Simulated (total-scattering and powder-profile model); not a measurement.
# Peak widths in the powder pattern of CaMnO₃: size and strain

CaMnO₃ in the orthorhombic space group Pnma, with a = 5.399 Å, b = 7.571 Å and c = 5.333 Å (computed by DFT). The lines were simulated for X-rays of 0.4959 Å with everything equal but the crystallites: large ones, ones of 50 nm and 8 nm, and ones with a microstrain of 0.2 %. The left panel shows the shape that the simulation gives one line, without its neighbours; the right one shows the widths of all lines.

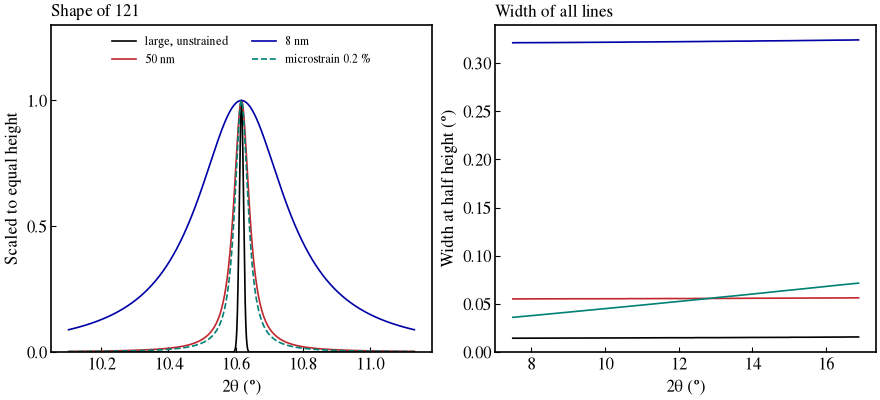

(121) at 10.6° is 0.015° wide for large, unstrained crystallites, which is the instrument's share, and 0.322° for crystallites of 8 nm. Scherrer's formula D = 0.9λ/(β cos θ), with the difference of 0.307° as β, gives 8.4 nm, close to the 8 nm put in. Microstrain, a spread of the lattice constants, broadens lines by 4ε tan θ and so acts most at high angles (0.036° to 0.072° wide over this range at 0.2 %), while the size broadens them by 1/cos θ, nearly evenly at low angles. That difference tells the two apart.
